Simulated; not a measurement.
# Band structure of AcClO

AcClO in the tetragonal space group P4/nmm, a = 4.250 Å and c = 7.080 Å. These bands were taken from an LDA calculation by the program (a plane-wave cutoff of 590 eV and 6 × 6 × 4 k-points). Dots are the computed points. Zero is the top of the valence band.

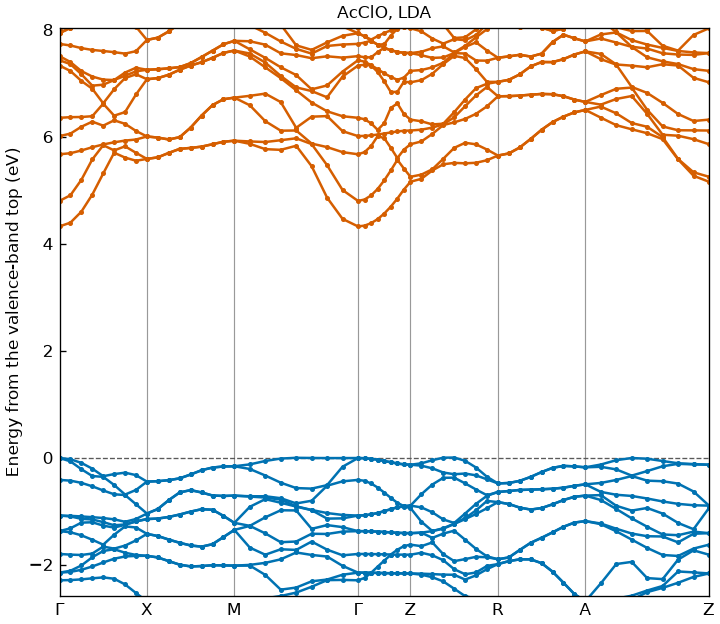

## Read from the plot

1. Where on the path does the valence band peak?
2. Where is the bottom of the conduction band?
3. Is the gap on this path direct, and how large is it?

## Answers

1. Between Z and R (about 50 % of the way from Z). Another maximum, between Γ and M (about 50 % of the way from Γ), lies only 5 meV lower.
2. At Γ.
3. It is indirect, but only by 9 meV: 4.32 eV.

Gaps from LDA tend to fall short of measured ones, often by a third or more.

Measured cost: 5.4 s on 4 threads of AMD EPYC 9R45 (Zen 5), shared host (SCF, dense-mesh levels and bands, from a saved state, LDA, AcClO, 6 atoms, k-mesh 6×6×4, cutoff 590 eV, dense mesh 10×10×6). The earlier runs whose files it reads are not counted.
